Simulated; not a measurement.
# ScGa₃: zone-centre modes as displacements

ScGa₃ (space group Pm3̄m, No. 221); a = 3.999 Å. The arrows show how the atoms move in two of the vibrations at the zone centre; half a period later all arrows turn round. Modes computed with LDA by linear response.

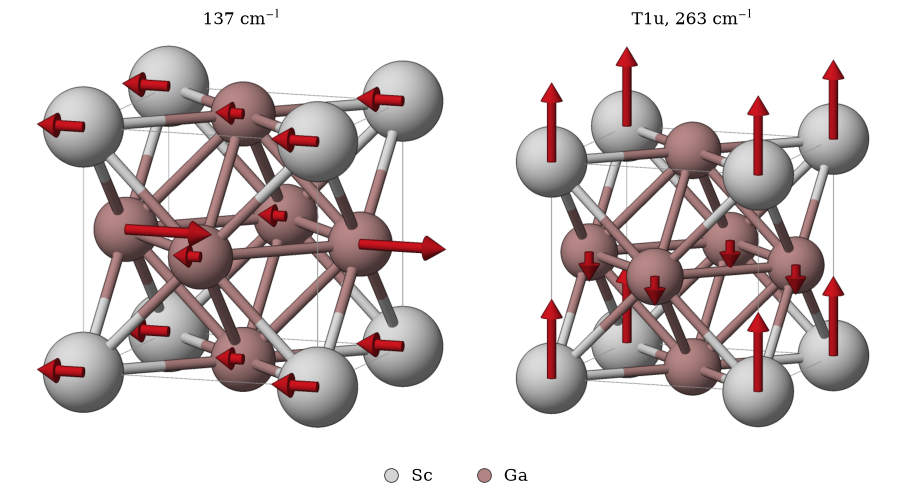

- The mode at 137 cm⁻¹ is threefold, so the motion can also point elsewhere; in it Ga has 86 % of the kinetic energy.
- The T1u mode at 263 cm⁻¹ is threefold, so the motion can also point elsewhere; in it Sc has 69 % of the kinetic energy.

Cost of the run (DFPT phonons, LDA, ScGa3, 4 atoms, k-mesh 10×10×10, cutoff 1088.5 eV): 2.8 min of wall time on 4 threads of Arm Neoverse V1, shared host.
